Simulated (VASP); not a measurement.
# Infrared spectrum of SnS₂ from first principles

SnS₂ (space group P3̄m1, No. 164); a = 3.652 Å and c = 6.042 Å. Zone-centre modes computed with PBEsol in VASP, at the computed lattice constants. Each line is drawn with a width of 10 cm⁻¹, chosen for the plot; the lines are those of transverse modes, and the longitudinal ones of polar modes lie higher.

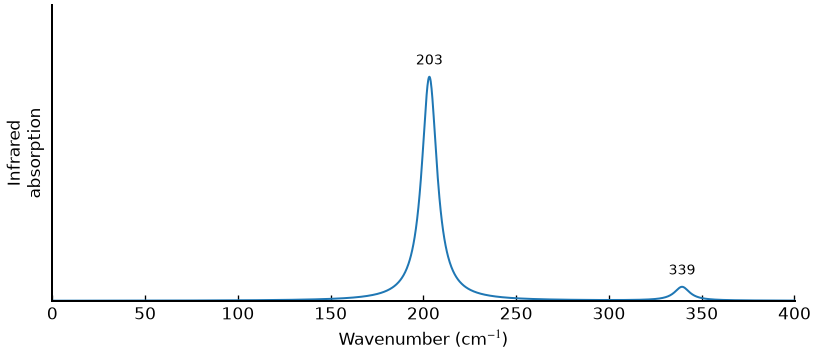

## Read from the plot

1. At which wavenumber is the strongest infrared line?
2. How many lines does the infrared spectrum show, counting those above 3 % of the strongest?

## Answers

1. 203.2 cm⁻¹.
2. Two, although there are 6 optical modes at the zone centre.

Its layers are held together partly by dispersion forces, which PBEsol leaves out, so spacings and soft modes between them are uncertain.

Run time: 11 min on 4 MPI ranks of Intel Xeon 6975P-C (Granite Rapids), shared host (VASP, DFPT phonons and dielectric response, PBEsol, SnS2, 3 atoms, k-mesh 14×14×8, cutoff 500 eV).
